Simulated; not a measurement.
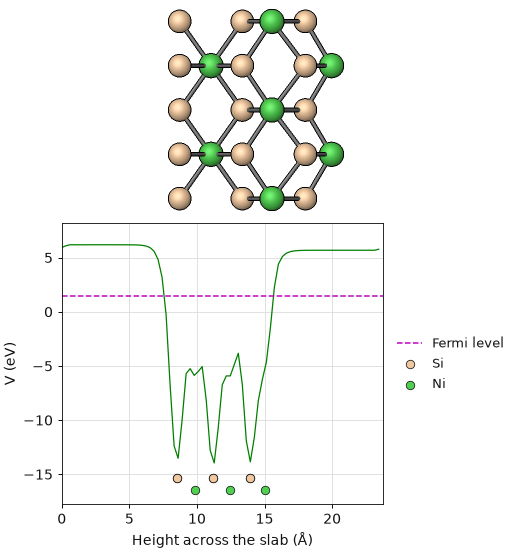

Plane-averaged electrostatic potential energy of an electron across the slab; circles at the bottom mark the heights of the atoms (positions after relaxation). The structure is drawn too.

Calculation on a (100) slab cut from Si₂Ni (Fm-3m), ended by Ni above and Si below, 9 atoms in the cell; a = 3.81 Å, b = 3.81 Å, c = 23.74 Å, α = 90.00°, β = 90.00°, γ = 90.00°.

Level of theory: DFT PBEsol, scalar-relativistic, plane waves, PAW, no spin polarisation, 8×8×1 k mesh.

Question: What is the work function?

Answer: The work function is 4.27 eV at the right face and 4.77 eV at the left.

Question: How thick are slab and vacuum?

Answer: The outermost atoms are 6.5 Å apart, which leaves 17.2 Å of vacuum in a cell 23.7 Å high.

Question: Do the two faces differ, and what does that say about the slab's dipole?

Answer: The vacuum level is 0.51 eV higher at the left than at the right, so the slab carries a dipole along its normal; the ramp in the vacuum, at or near the edge of the plot, is the dipole correction that keeps each side flat.

The run has no spin polarisation, so a magnetic state may lie lower.

A run of the PBEsol relaxation behind this (9 atoms in its input) took 45 s on 2 threads of Intel Xeon Platinum 8488C (Sapphire Rapids), with a peak memory of 0.79 GiB. The command was `dft run input.yaml --threads 2 --pin off --max-ram 5120MiB --backend cpu --events-out ev --progress --plain --runs-dir out`. The host was shared, so the time is rough. The program was a development build.
